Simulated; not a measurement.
# YMn₆Sn₆ seen along its three axes

YMn₆Sn₆ (space group P6/mmm, No. 191), with a = 5.398 Å and c = 8.820 Å. The picture shows the structure after relaxing cell and atoms with PBEsol.

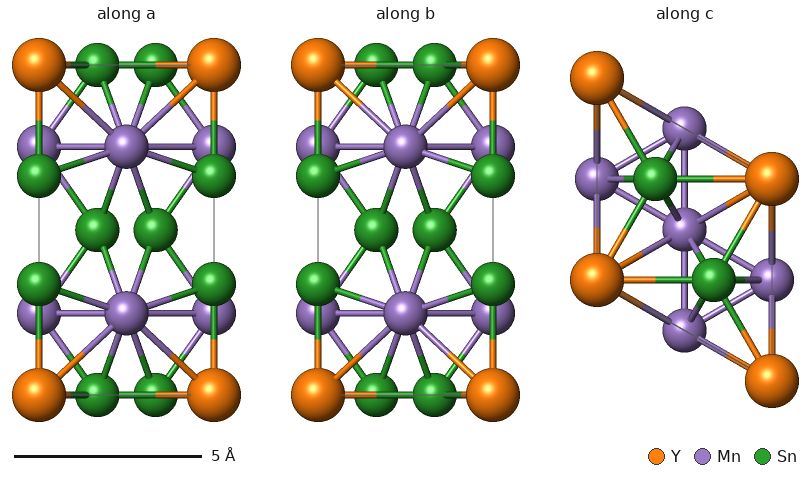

Down c the outline of the cell is a rhombus with angles of 60° and 120°, 5.40 Å on a side. The other two views show the cell's height c = 8.82 Å.

Atoms that lie behind one another merge in such a view: the 32 balls drawn show at 20 places down a, 20 places down b and 11 places down c.

Run time: 6.4 min on 4 threads of Arm Neoverse V1, shared host (cell relaxation, PBEsol, spin-polarised, YMn6Sn6, 13 atoms, k-mesh 6×6×4, cutoff 420 eV).
